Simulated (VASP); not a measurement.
**Single-point calculation at one volume of an equation of state, with input and output: GdRh (part 1 of 2)**

System: GdRh (Pm-3m, 2 atoms in the cell).
Method: Kohn-Sham DFT of a periodic cell, LDA, VASP PAW PBE potentials, recommended, spin-polarised (VASP 6.6.1).

The structure derives from an entry of the Crystallography Open Database. Its volume is 1.03 times that of the source entry. It belongs to a series of runs on one base structure; here: grid = ENCUT=400 k=12x12x12 ISMEAR=1 SIGMA=0.15 PREC=Low EDIFF=1e-06 LREAL=False ADDGRID=False LASPH=True; volume scaled by 1.03.

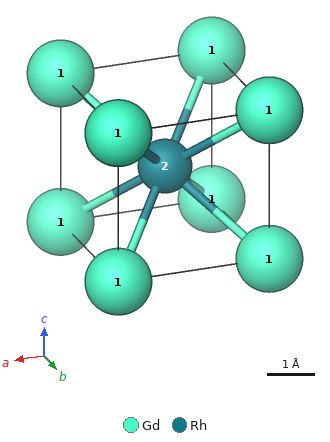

*The input geometry (ball-and-stick view of the cell of the calculation, seen at an oblique angle; atoms are numbered from 1 in the order of the input).*

Near neighbours in the crystal (not all of them lie inside the picture): Gd has 8 Rh at 3.00 Å; Rh has 8 Gd at 3.00 Å.

### Summary

- outcome: converged
- space group (tolerance 0.01 Å): Pm-3m (221)
- electrons treated: 33
- free energy: −21.8129 eV
- Fermi energy: 5.794 eV
- gap on the k-point mesh: none (metallic)
- net moment of the cell: 6.99 μB
- pressure: −9.78 GPa
- largest force (length of the vector): under 0.001 eV/Å
- hardware: 1 thread of Intel Xeon @ 2.90GHz (Ice Lake), 64 GiB of memory available, shared host
- wall time: 2.1 min
- peak memory: 0.21 GiB

### Remarks

Settings chosen away from the usual ones: grid = ENCUT=400 k=12x12x12 ISMEAR=1 SIGMA=0.15 PREC=Low EDIFF=1e-06 LREAL=False ADDGRID=False LASPH=True; volume scaled by 1.03. The settings depart from the standard set-up of this series, which can bear on the numbers.

### INCAR
```
SYSTEM = GdRh
PREC = Low ; ENCUT = 400
EDIFF = 1E-6 ; ISMEAR = 1
SIGMA = 0.15 ; LREAL = .False.
LASPH = .True. ; NELM = 100
ALGO = Normal ; ISIF = 2
LWAVE = .False. ; LCHARG = .False.
ISPIN = 2 ; MAGMOM = 7 0.6
LORBIT = 11 ; LMAXMIX = 6
GGA = CA ; ADDGRID = .False.
```

### KPOINTS
```
regular mesh
0
Gamma
  12 12 12
  0 0 0
```

### POSCAR
```
GdRh
1.0
    3.4690121130      0.0000000000      0.0000000000
    0.0000000000      3.4690121130      0.0000000000
    0.0000000000      0.0000000000      3.4690121130
Gd Rh
1 1
Direct
    0.0000000000      0.0000000000      0.0000000000
    0.5000000000      0.5000000000      0.5000000000
```

Command:
```bash
cat potpaw_PBE.64/Gd/POTCAR potpaw_PBE.64/Rh_pv/POTCAR > POTCAR
mpirun -np 1 vasp_std > vasp.out
```

### OSZICAR
```
N       E                     dE             d eps       ncg     rms          rms(c)
DAV:   1     0.174874480483E+03    0.17487E+03   -0.13467E+04 12184   0.529E+03
DAV:   2    -0.268688535421E+01   -0.17756E+03   -0.15614E+03 11416   0.520E+02
DAV:   3    -0.184434138371E+02   -0.15757E+02   -0.15147E+02 11480   0.106E+02
DAV:   4    -0.203939115818E+02   -0.19505E+01   -0.19380E+01 15336   0.267E+01
DAV:   5    -0.205205726481E+02   -0.12666E+00   -0.12660E+00 12920   0.731E+00    0.468E+01
DAV:   6    -0.232035619480E+02   -0.26830E+01   -0.19191E+01 10608   0.158E+02    0.999E+01
DAV:   7    -0.221199252853E+02    0.10836E+01   -0.20494E+00 12440   0.396E+01    0.497E+01
DAV:   8    -0.282647130740E+02   -0.61448E+01   -0.29648E+01 12960   0.961E+01    0.105E+02
DAV:   9    -0.219578880723E+02    0.63068E+01   -0.19672E+01 10592   0.125E+02    0.192E+01
DAV:  10    -0.219942562704E+02   -0.36368E-01   -0.12191E+00 13248   0.120E+01    0.183E+01
DAV:  11    -0.219835309158E+02    0.10725E-01   -0.17420E-01 14576   0.763E+00    0.182E+01
DAV:  12    -0.219465058636E+02    0.37025E-01   -0.22946E-02 14168   0.562E+00    0.158E+01
DAV:  13    -0.219414979645E+02    0.50079E-02   -0.12799E-02 15328   0.115E+00    0.157E+01
DAV:  14    -0.219515815111E+02   -0.10084E-01   -0.42006E-03 12328   0.308E+00    0.167E+01
DAV:  15    -0.218623775691E+02    0.89204E-01   -0.93797E-02  9208   0.199E+01    0.926E+00
DAV:  16    -0.218092109544E+02    0.53167E-01   -0.22346E-01 10848   0.255E+01    0.519E+00
DAV:  17    -0.218126870833E+02   -0.34761E-02   -0.44660E-02 13752   0.137E+00    0.633E+00
DAV:  18    -0.218129196507E+02   -0.23257E-03   -0.23723E-03 11048   0.212E-01    0.605E+00
DAV:  19    -0.218129198496E+02   -0.19889E-06   -0.14220E-04 14656   0.187E-01    0.612E+00
DAV:  20    -0.218131258848E+02   -0.20604E-03   -0.12406E-03  9768   0.151E+00    0.716E+00
DAV:  21    -0.218129371538E+02    0.18873E-03   -0.60521E-04  9568   0.104E+00    0.632E+00
DAV:  22    -0.218130452493E+02   -0.10810E-03   -0.13505E-04 10080   0.465E-01    0.685E+00
DAV:  23    -0.218143047755E+02   -0.12595E-02   -0.39965E-03 11488   0.259E+00    0.659E+00
DAV:  24    -0.218151730575E+02   -0.86828E-03   -0.19728E-03 12320   0.165E+00    0.466E+00
DAV:  25    -0.218163699597E+02   -0.11969E-02   -0.13314E-03 10920   0.136E+00    0.264E+00
DAV:  26    -0.218159987799E+02    0.37118E-03   -0.34599E-04 14672   0.243E-01    0.232E+00
DAV:  27    -0.218147470411E+02    0.12517E-02   -0.64103E-04  9680   0.118E+00    0.243E+00
DAV:  28    -0.218136788153E+02    0.10682E-02   -0.82764E-04 14200   0.971E-01    0.659E-01
DAV:  29    -0.218131555233E+02    0.52329E-03   -0.58138E-04 12624   0.898E-01    0.369E-01
DAV:  30    -0.218129017559E+02    0.25377E-03   -0.50590E-04 10928   0.914E-01    0.640E-01
DAV:  31    -0.218128858679E+02    0.15888E-04   -0.28721E-04 15512   0.282E-01    0.610E-01
DAV:  32    -0.218128913410E+02   -0.54731E-05   -0.43053E-05 11376   0.299E-02    0.426E-01
DAV:  33    -0.218128799183E+02    0.11423E-04   -0.15643E-05 10008   0.171E-01    0.367E-01
DAV:  34    -0.218128762458E+02    0.36725E-05   -0.33082E-05 11768   0.238E-01    0.248E-01
DAV:  35    -0.218128768050E+02   -0.55924E-06   -0.82502E-06 11064   0.161E-02
   1 F= -.21812877E+02 E0= -.21811529E+02  d E =-.404395E-02  mag=     6.9914
```

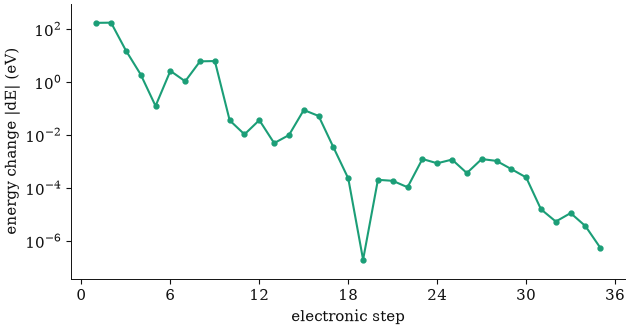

*Convergence of the self-consistent field: energy change |dE| against the electronic step.*

It takes 35 electronic steps. The density is held fixed in the first few steps, and dE rises again when its update begins.

### Parts of OUTCAR
```
SYSTEM = GdRh
   PREC = Low
   ENCUT = 400
   EDIFF = 1E-6
   ISMEAR = 1
   LREAL = .False.
   LASPH = .True.
   NELM = 100
   ISIF = 2
   ISPIN = 2
   LORBIT = 11
   GGA = CA

 Found     84 irreducible k-points:

 Following reciprocal coordinates:
            Coordinates               Weight
  0.000000  0.000000  0.000000      1.000000
  0.083333  0.000000  0.000000      6.000000
  0.166667  0.000000  0.000000      6.000000
  0.250000  0.000000  0.000000      6.000000
  0.333333  0.000000  0.000000      6.000000
  0.416667  0.000000  0.000000      6.000000
   k-points           NKPTS =     84   k-points in BZ     NKDIM =     84   number of bands    NBANDS=     24
   number of dos      NEDOS =    301   number of ions     NIONS =      2
   total plane-waves  NPLWV =   5832
   dimension x,y,z NGX =    18 NGY =   18 NGZ =   18
   dimension x,y,z NGXF=    24 NGYF=   24 NGZF=   24
   ions per type =               1   1
   NGX,Y,Z   is equivalent  to a cutoff of   8.63,  8.63,  8.63 a.u.
   NGXF,Y,Z  is equivalent  to a cutoff of  11.50, 11.50, 11.50 a.u.
 SYSTEM =  GdRh
   PREC   = low       normal or accurate (medium, high low for compatibility)
   ISTART =      0    job   : 0-new  1-cont  2-samecut
   ICHARG =      2    charge: 1-file 2-atom 10-const
   ISPIN  =      2    spin polarized calculation?
   LNONCOLLINEAR =      F non collinear calculations
   LSORBIT =      F    spin-orbit coupling
   LASPH  =      T    aspherical Exc in radial PAW
   ENCUT  =  400.0 eV  29.40 Ry    5.42 a.u.   5.66  5.66  5.66*2*pi/ulx,y,z
   NELM   =    100;   NELMIN=  2; NELMDL= -5     # of ELM steps
   EDIFF  = 0.1E-05   stopping-criterion for ELM
   LREAL  =      F    real-space projection
   EDIFFG = 0.1E-04   stopping-criterion for IOM
   NSW    =      0    number of steps for IOM
   IBRION =     -1    ionic relax: 0-MD 1-quasi-New 2-CG
   NFREE  =      0    steps in history (QN), initial steepest desc. (CG)
   ISIF   =      2    stress and relaxation
   ISYM   =      2    0-nonsym 1-usesym 2-fastsym
   POTIM  = 0.5000    time-step for ionic-motion
   TEBEG  =    0.0;   TEEND  =   0.0 temperature during run
   PSTRESS=    0.0 pullay stress
   NELECT =      33.0000    total number of electrons
   NUPDOWN=      -1.0000    fix difference up-down
   EMIN   =  10.00;   EMAX   =-10.00  energy-range for DOS
   EFERMI =   0.00;   METHOD = LEGACY
   ISMEAR =     1;   SIGMA  =   0.15  broadening in eV -4-tet -1-fermi 0-gaus
   EFERMI_NEDOS =   21; number of points for ismear=-14 and -15
   IALGO  =     38    algorithm
   IMIX   =      4    mixing-type and parameters
     AMIX     =   0.40;   BMIX     =  1.00
     AMIX_MAG =   1.60;   BMIX_MAG =  1.00
  volume/ion in A,a.u.               =      20.87       140.86
  Fermi-wavevector in a.u.,A,eV,Ry     =   1.513702  2.860482 31.174936  2.291293
  Thomas-Fermi vector in A             =   2.623458
   LORBIT       =     11    0 simple, 1 ext, 2 COOP (PROOUT), +10 PAW based schemes
   GGA     = CA    functional components
   LHFCALC =     F    Hartree Fock is set to
   AEXX    =    0.0000 exact exchange contribution
   IVDW    =     0    specifies the selected vdW correction
   LEPSILON=     F    determine dielectric tensor
   LRPA    =     F    only Hartree local field effects (RPA)
 spin polarized calculation
 Methfessel and Paxton  Order N= 1 SIGMA  =   0.15
  energy-cutoff  :      400.00
  volume of cell :       41.75
 maximum number of plane-waves:       772
   NGX = 11   NGY = 11   NGZ = 11

 number of electron      32.9998567 magnetization       6.9916038

 Free energy of the ion-electron system (eV)
  ---------------------------------------------------
  ext. energy  EPLUGINS =         0.00000000
  ---------------------------------------------------
  free energy    TOTEN  =       -21.81287681 eV

  energy without entropy =      -21.80883286  energy(sigma->0) =      -21.81152882

 E-fermi :   5.7937     XC(G=0): -12.1762     alpha+bet :-13.7425

 val. band max:        5.7922435161   @ k =   0.5000   0.2500   0.0833
 cond. band min:       5.7995080305   @ k =   0.5000   0.3333   0.0000
 fundamental gap:      0.0072645144
 Fermi energy:         5.7937283454

 spin component 1

 k-point     1 :       0.0000    0.0000    0.0000
  band No.  band energies     occupation
      1     -39.7545      1.00000
      2     -39.7545      1.00000
      3     -39.7545      1.00000
      4     -38.4657      1.00000
      5     -15.8172      1.00000
      6     -15.8172      1.00000
      7     -15.8172      1.00000
      8       0.0264      1.00000
      9       1.8119      1.00000
     10       1.8119      1.00000
     11       1.8119      1.00000
     12       1.8420      1.00000
     13       1.8420      1.00000
     14       1.8420      1.00000
     15       1.8860      1.00000
     16       2.0606      1.00000
     17       2.0606      1.00000
     18       4.2345      1.00000
     19       4.2345      1.00000
     20       4.2345      1.00000
     21       7.8243     -0.00000
     22       7.8243     -0.00000
     23      11.7699      0.00000
     24      11.7699      0.00000

 k-point     2 :       0.0833    0.0000    0.0000
  band No.  band energies     occupation
      1     -39.7575      1.00000
      2     -39.7542      1.00000
      3     -39.7542      1.00000
      4     -38.4615      1.00000
      5     -15.8605      1.00000
      6     -15.8147      1.00000
      7     -15.8147      1.00000
      8       0.1640      1.00000
      9       1.7553      1.00000
     10       1.8125      1.00000
     11       1.8125      1.00000
     12       1.8240      1.00000
     13       1.8417      1.00000
     14       1.8417      1.00000
     15       1.8774      1.00000
     16       2.1642      1.00000
     17       2.1700      1.00000
     18       4.2344      1.00000
     19       4.2344      1.00000
     20       4.2669      1.00000
     21       7.7194     -0.00000
     22       7.8719     -0.00000
     23      11.1764      0.00000
     24      11.1764      0.00000

 k-point     3 :       0.1667    0.0000    0.0000
  band No.  band energies     occupation
      1     -39.7660      1.00000
      2     -39.7539      1.00000
      3     -39.7539      1.00000
      4     -38.4504      1.00000
      5     -15.9770      1.00000
      6     -15.8083      1.00000
      7     -15.8083      1.00000
      8       0.5583      1.00000
      9       1.6773      1.00000
     10       1.7981      1.00000
     11       1.8064      1.00000
     12       1.8064      1.00000
     13       1.8471      1.00000
     14       1.8471      1.00000
     15       1.8546      1.00000
     16       2.4010      1.00000
     17       2.4267      1.00000
     18       4.2371      1.00000
     19       4.2371      1.00000
     20       4.3560      1.00000
     21       7.4249     -0.00000
     22       7.9563     -0.00000
     23      10.1923      0.00000
     24      10.1923      0.00000
```
